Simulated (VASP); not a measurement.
# Al2Cu with r2SCAN: from relaxation to properties, part 2 of 3

Aim: relax Al2Cu, then compute properties on the relaxed cell. The start is a computed cell from the Materials Project.

VASP 6.6.1; r2SCAN; plane waves and PAW (Al, Cu).

Still holding for the runs below: This run has no spin polarisation. Its electron count is odd, so without a moment it is a metal by construction.

So far. Step 2 (Full relaxation (r2SCAN)): It ends with forces that vanish by symmetry and a pressure of 0.05 GPa. Step 3 (Density, ELF and potential (r2SCAN)): The pressure is 0.25 GPa and the largest force 0.000 eV/Å.

### Step 4. Band structure (r2SCAN)

Levels along the symmetry lines show where the bands peak and cross; KPOINTS_OPT computes them in the converged potential.

File INCAR:

```
SYSTEM = Al2Cu
PREC = Accurate
ENCUT = 400
EDIFF = 1E-06
NELM = 100
ISMEAR = 1
SIGMA = 0.2
LREAL = .FALSE.
ALGO = Normal
METAGGA = R2SCAN
LASPH = .TRUE.
NBANDS = 21
LORBIT = 11
LWAVE = .FALSE.
LCHARG = .FALSE.
KPAR = 2
```

File POSCAR:

```
Al2Cu
1.0
    0.0000000000      2.8626087500      2.8626087500
    2.8626087500      0.0000000000      2.8626087500
    2.8626087500      2.8626087500      0.0000000000
Al Cu
2 1
Direct
    0.2500000000      0.2500000000      0.2500000000
    0.7500000000      0.7500000000      0.7500000000
    0.5000000000      0.5000000000      0.5000000000
```

File KPOINTS:

```
Automatic mesh
0
Gamma
7 7 7
0 0 0
```

File KPOINTS_OPT:

```
Line mode
16
Line-mode
Reciprocal
  0.00000000   0.00000000   0.00000000 GAMMA
  0.50000000   0.00000000   0.50000000 X

  0.50000000   0.00000000   0.50000000 X
  0.50000000   0.25000000   0.75000000 W

  0.50000000   0.25000000   0.75000000 W
  0.37500000   0.37500000   0.75000000 K

  0.37500000   0.37500000   0.75000000 K
  0.00000000   0.00000000   0.00000000 GAMMA

  0.00000000   0.00000000   0.00000000 GAMMA
  0.50000000   0.50000000   0.50000000 L

  0.50000000   0.50000000   0.50000000 L
  0.62500000   0.25000000   0.62500000 U

  0.62500000   0.25000000   0.62500000 U
  0.50000000   0.25000000   0.75000000 W

  0.50000000   0.25000000   0.75000000 W
  0.50000000   0.50000000   0.50000000 L

  0.50000000   0.50000000   0.50000000 L
  0.37500000   0.37500000   0.75000000 K

  0.62500000   0.25000000   0.62500000 U
  0.50000000   0.00000000   0.50000000 X
```

PAW data sets: Al and Cu (PBE family, release 64).

Run with:

```sh
mpirun -np 2 vasp_std
```

Log:

```text
[banner, memory and clock lines left out]
running    2 mpi-ranks, on    1 nodes
 distrk:  each k-point on    1 cores,    2 groups
 distr:  one band on    1 cores,    1 groups

 POSCAR found type information on POSCAR AlCu
 POSCAR found :  2 types and       3 ions
 [... a notice as in an earlier step ...]

 LDA part: xc-table for (None), standard interpolation
 POSCAR, INCAR and KPOINTS ok, starting setup
 FFT: planning ... GRIDC
 FFT: planning ... GRID_SOFT
 FFT: planning ... GRID
 WAVECAR not read
 entering main loop
       N       E                     dE             d eps       ncg     rms          rms(c)
DAV:   1     0.531319852174E+02    0.53132E+02   -0.57871E+03   858   0.751E+02
DAV:   2    -0.243786133788E+02   -0.77511E+02   -0.65935E+02   910   0.169E+02
DAV:   3    -0.289262561409E+02   -0.45476E+01   -0.43447E+01  1028   0.443E+01
DAV:   4    -0.290128962687E+02   -0.86640E-01   -0.86565E-01  1033   0.517E+00
DAV:   5    -0.290167048215E+02   -0.38086E-02   -0.38084E-02  1224   0.126E+00    0.143E+01
DAV:   6    -0.284723138627E+02    0.54439E+00   -0.28520E+01   970   0.152E+02    0.113E+01
DAV:   7    -0.249727804759E+02    0.34995E+01   -0.62886E+00  1127   0.569E+01    0.228E+00
DAV:   8    -0.250247137317E+02   -0.51933E-01   -0.10520E+00  1152   0.266E+01    0.299E+00
DAV:   9    -0.249057653796E+02    0.11895E+00   -0.29381E-01  1121   0.147E+01    0.522E-01
DAV:  10    -0.249127976778E+02   -0.70323E-02   -0.15227E-02  1312   0.259E+00    0.539E-01
DAV:  11    -0.249071945325E+02    0.56031E-02   -0.79068E-03  1086   0.261E+00    0.145E-01
DAV:  12    -0.249071113034E+02    0.83229E-04   -0.76478E-04  1335   0.376E-01    0.297E-02
DAV:  13    -0.249071004437E+02    0.10860E-04   -0.33062E-05  1353   0.125E-01    0.116E-02
DAV:  14    -0.249070985640E+02    0.18797E-05   -0.16674E-06   848   0.196E-02    0.796E-04
DAV:  15    -0.249070983724E+02    0.19162E-06   -0.43694E-07   541   0.549E-03
   1 F= -.24907098E+02 E0= -.24907034E+02  d E =-.192260E-03
 Start KPOINTS_OPT (optional k-point list driver)
k-point batch [1-20\160]
       N       E                     dE             ncg
DAV:   1     0.261890650143E+04   -0.39400E+04      866
DAV:   2     0.108502267017E+04   -0.15339E+04      910
DAV:   3     0.986267017230E+03   -0.98756E+02     1041
DAV:   4     0.984108738201E+03   -0.21583E+01     1064
DAV:   5     0.984019094236E+03   -0.89644E-01     1159
DAV:   6     0.984016599565E+03   -0.24947E-02     1118
DAV:   7     0.984016520176E+03   -0.79389E-04     1185
DAV:   8     0.984016519883E+03   -0.29288E-06      753
[...]
k-point batch [141-160\160]
       N       E                     dE             ncg
DAV:   1     0.242563844842E+04   -0.84202E+04      845
DAV:   2     0.922590548325E+03   -0.15030E+04      860
DAV:   3     0.829605350744E+03   -0.92985E+02     1132
DAV:   4     0.827879936093E+03   -0.17254E+01     1057
DAV:   5     0.827803251693E+03   -0.76684E-01     1209
DAV:   6     0.827801686436E+03   -0.15653E-02     1118
DAV:   7     0.827801655004E+03   -0.31431E-04     1241
DAV:   8     0.827801654867E+03   -0.13772E-06      833
```

Wall time 65 s (2 MPI ranks of Intel Xeon 6975P-C (Granite Rapids), shared host); peak memory 0.32 GiB; 2.1 min of CPU time.

OUTCAR, selected parts (step 4):

```text
The static configuration has the point symmetry O_h .

 Found     20 irreducible k-points:

   k-points           NKPTS =     20   k-points in BZ     NKDIM =     20   number of bands    NBANDS=     21

   NELECT =      17.0000    total number of electrons

 E-fermi :   7.0274

 k-point     1 :       0.0000    0.0000    0.0000
  band No.  band energies     occupation
    ...
      2       2.3231      2.00000
      3       2.3231      2.00000
      4       2.3231      2.00000
      5       2.8923      2.00000
      6       2.8923      2.00000
      7      10.1339     -0.00000
      8      10.1340     -0.00000
      9      10.1340     -0.00000
     10      10.2385     -0.00000
     11      10.2385     -0.00000
    ...

 k-point     2 :       0.1429    0.0000    0.0000
  band No.  band energies     occupation
    ...
      2       2.2297      2.00000
      3       2.3660      2.00000
      4       2.3661      2.00000
      5       2.8833      2.00000
      6       2.8833      2.00000
      7       7.1644      0.09104
      8       9.0360     -0.00000
      9       9.0361     -0.00000
     10      11.2344      0.00000
     11      11.4385      0.00000
    ...

  Total        0.0412775      0.0412775      0.0412775     -0.0000000     -0.0000000      0.0000000
  in kB        1.4096394      1.4096394      1.4096394     -0.0000000     -0.0000000      0.0000000
  external PRESSURE =       1.4096394 kB  Pullay stress =       0.0000000 kB

 POSITION                                       TOTAL-FORCE (eV/Angst)
 -----------------------------------------------------------------------------------
      1.43130      1.43130      1.43130        -0.000000     -0.000000     -0.000000
      4.29391      4.29391      4.29391         0.000000      0.000000      0.000000
      2.86261      2.86261      2.86261         0.000000      0.000000     -0.000000
 -----------------------------------------------------------------------------------
    total drift:                                0.000000      0.000000      0.000000

  FREE ENERGIE OF THE ION-ELECTRON SYSTEM (eV)
  ---------------------------------------------------
  free  energy   TOTEN  =       -24.9070983724 eV

  energy  without entropy=      -24.9069061120  energy(sigma->0) =      -24.90703429

[... 8 parts as in an earlier step ...]

[... 5 further parts left out ...]
```

Numbers from this step:

```yaml
bands: 21
pressure: 0.1410 GPa
```

Electronic bands along the path, in eV, zero at the Fermi level; # counts the bands kept:

```
    point     #6     #7     #8     #9   #10   #11   #12    #13
        Γ  -4.14   3.11   3.11   3.11  3.21  3.21  3.21   5.25
        X  -3.96  -3.85  -2.07  -2.07  0.66  1.84  9.57  11.62
        W  -3.93  -3.67  -3.67  -2.50  4.58  4.58  5.57   6.21
        K  -4.11  -3.87  -3.26  -1.36  1.54  4.87  7.03   9.52
        Γ  -4.14   3.11   3.11   3.11  3.21  3.21  3.21   5.25
        L  -4.06  -4.06   0.69   0.69  3.21  3.21  4.40   5.11
        U  -4.11  -3.87  -3.26  -1.36  1.54  4.87  7.03   9.52
        W  -3.93  -3.67  -3.67  -2.50  4.58  4.58  5.57   6.21
        L  -4.06  -4.06   0.69   0.69  3.21  3.21  4.40   5.11
        K  -4.11  -3.87  -3.26  -1.36  1.54  4.87  7.03   9.52
jump to U  -4.11  -3.87  -3.26  -1.36  1.54  4.87  7.03   9.52
        X  -3.96  -3.85  -2.07  -2.07  0.66  1.84  9.57  11.62
```

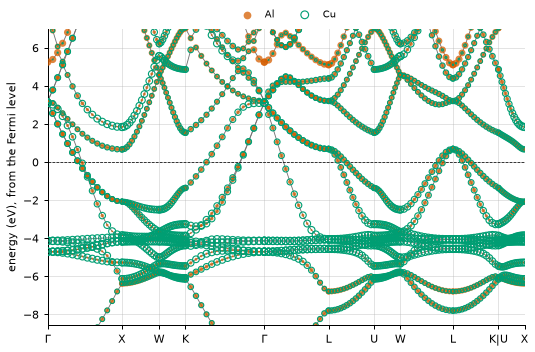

Electronic bands along the path; dots are coloured as in the legend, and their area grows with the weight.

There is no gap at this level.

Of the bands kept, 3 cross the Fermi level on this path.

### Step 5. Total and projected DOS (r2SCAN)

A density of states needs more k-points than a total energy; ISMEAR = -5 takes tetrahedra, and LORBIT projects the states on the PAW spheres. The mesh is finer than in the run before.

INCAR: that of step 4 with these lines changed.

```diff
@@ -5,3 +5,3 @@
 NELM = 100
-ISMEAR = 1
+ISMEAR = -5
 SIGMA = 0.2
@@ -16 +16,2 @@
 KPAR = 2
+NEDOS = 2001
```

POSCAR is that of step 4.

File KPOINTS:

```
Automatic mesh
0
Gamma
10 10 10
0 0 0
```

Run with:

```sh
mpirun -np 2 vasp_std
```

Log:

```text
[... set-up lines as in an earlier step ...]
 entering main loop
       N       E                     dE             d eps       ncg     rms          rms(c)
DAV:   1     0.505885909822E+02    0.50589E+02   -0.58073E+03  2056   0.739E+02
DAV:   2    -0.247186461737E+02   -0.75307E+02   -0.63939E+02  2109   0.170E+02
DAV:   3    -0.289355981232E+02   -0.42170E+01   -0.40979E+01  2469   0.432E+01
DAV:   4    -0.290155993252E+02   -0.80001E-01   -0.79881E-01  2401   0.503E+00
DAV:   5    -0.290193356428E+02   -0.37363E-02   -0.37378E-02  2875   0.125E+00    0.143E+01
DAV:   6    -0.284843153864E+02    0.53502E+00   -0.28286E+01  2284   0.151E+02    0.114E+01
DAV:   7    -0.249813952543E+02    0.35029E+01   -0.62884E+00  2652   0.570E+01    0.230E+00
DAV:   8    -0.250309696013E+02   -0.49574E-01   -0.10444E+00  2754   0.266E+01    0.299E+00
DAV:   9    -0.249131217966E+02    0.11785E+00   -0.28736E-01  2681   0.147E+01    0.508E-01
DAV:  10    -0.249197509449E+02   -0.66291E-02   -0.14654E-02  3116   0.247E+00    0.522E-01
DAV:  11    -0.249144586544E+02    0.52923E-02   -0.79005E-03  2594   0.263E+00    0.124E-01
DAV:  12    -0.249144351587E+02    0.23496E-04   -0.68942E-04  3096   0.321E-01    0.248E-02
DAV:  13    -0.249144330178E+02    0.21408E-05   -0.23034E-05  3154   0.970E-02    0.132E-02
DAV:  14    -0.249144317969E+02    0.12209E-05   -0.11696E-06  1950   0.264E-02    0.224E-03
DAV:  15    -0.249144313444E+02    0.45257E-06   -0.50360E-07  1332   0.136E-02
   1 F= -.24914431E+02 E0= -.24914431E+02  d E =0.000000E+00
 -----------------------------------------------------------------------------
|                                                                             |
|           W    W    AA    RRRRR   N    N  II  N    N   GGGG   !!!           |
|           W    W   A  A   R    R  NN   N  II  NN   N  G    G  !!!           |
|           W    W  A    A  R    R  N N  N  II  N N  N  G       !!!           |
|           W WW W  AAAAAA  RRRRR   N  N N  II  N  N N  G  GGG   !            |
|           WW  WW  A    A  R   R   N   NN  II  N   NN  G    G                |
|           W    W  A    A  R    R  N    N  II  N    N   GGGG   !!!           |
|                                                                             |
|     Tetrahedron method does not include variations of the Fermi             |
|     occupations, so forces and stress will be inaccurate. We suggest        |
|     using a different smearing scheme ISMEAR = 1 or 2 for metals in         |
|     relaxations.                                                            |
|                                                                             |
 -----------------------------------------------------------------------------
```

Wall time 36 s (2 MPI ranks); peak memory 0.32 GiB; 70 s of CPU time.

OUTCAR, selected parts (step 5):

```text
   k-points           NKPTS =     47   k-points in BZ     NKDIM =     47   number of bands    NBANDS=     21

   NELECT =      17.0000    total number of electrons

 E-fermi :   7.0335

 k-point     1 :       0.0000    0.0000    0.0000
  band No.  band energies     occupation
    ...
      2       2.3237      2.00000
      3       2.3237      2.00000
      4       2.3237      2.00000
      5       2.8944      2.00000
      6       2.8944      2.00000
      7      10.1328      0.00000
      8      10.1329      0.00000
      9      10.1329      0.00000
     10      10.2382      0.00000
     11      10.2382      0.00000
    ...

  Total        0.0253893      0.0253893      0.0253893     -0.0000000     -0.0000000     -0.0000000
  in kB        0.8670510      0.8670510      0.8670510     -0.0000000     -0.0000000     -0.0000000
  external PRESSURE =       0.8670510 kB  Pullay stress =       0.0000000 kB

  FREE ENERGIE OF THE ION-ELECTRON SYSTEM (eV)
  ---------------------------------------------------
  free  energy   TOTEN  =       -24.9144313444 eV

  energy  without entropy=      -24.9144313444  energy(sigma->0) =      -24.91443134

[... 7 parts as in an earlier step ...]

[... 10 further parts left out ...]
```

With tetrahedra the forces and stress of a metal are not exact derivatives of the energy.

This step gave:

```
irreducible k-points   : 47
Fermi energy           : 7.034 eV
pressure               : 0.08671 GPa
DOS at the Fermi level : 0.8566 states/eV/cell
```

The density of states has structure finer than the step of the table below, so its rows give means over 2 eV, whole bins alone (the curve runs from -12.0 to 5.89 eV). Peaks (eV: height): total -4.6: 9.86, -4.2: 14.7, -4.1: 20.3; Cu d -4.6: 8.10, -4.2: 13.0, -4.1: 18.5; Al p -4.7: 0.324, -1.9: 0.193, 3.1: 0.225, 4.5: 0.270; Al s -7.9: 0.135, -5.8: 0.265, 3.0: 0.151, 4.5: 0.110.

States under -12.0 eV and over 5.9 eV are left out. The density of states by energy, zero at the Fermi level; means over each step; values in states/eV/cell:

```
energy (eV)  total    Cu d     Al p    Al s
        -10  0.235  6.3e-4  0.00384  0.0475
         -8  0.582  0.0180   0.0224   0.103
         -6   1.26   0.435   0.0478   0.159
         -4   4.75    3.78    0.112  0.0348
         -2   1.18   0.252    0.136  0.0450
          0  0.828  0.0779    0.119  0.0211
          2  0.893   0.126   0.0860  0.0952
          4   1.28   0.136    0.163  0.0706
```

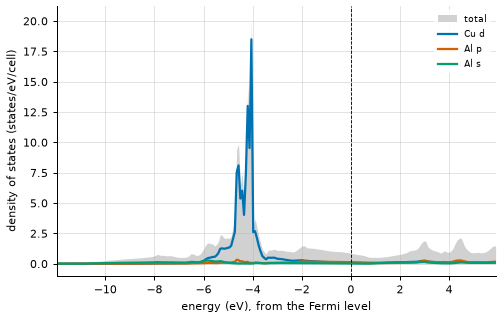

Density of states, plotted against energy.

The finer mesh and the other smearing move the Fermi level by +0.01 eV from the 7×7×7 run, a small shift, which tests the Fermi level alone.

(Part 2 of 3 ends here.)

[Lines on the potential files, build, host, timing and source positions are cut from VASP's logs without a mark.]

[Logs are printed without paths, hosts, clocks, repeated set-up lines and the standing remarks that a program may print on its own settings, such as how far it seeks lower states.]

[Hosts, paths, dates, database ids (printed as entryN), source tags and the programs' standing remarks are cut or masked in the printed files.]

[A measured line is paired with the nearest computed mode of its activity, which favours agreement.]

[In band tables of VASP the shares of atoms and orbitals are scaled to a sum of 1 inside the atoms' spheres.]
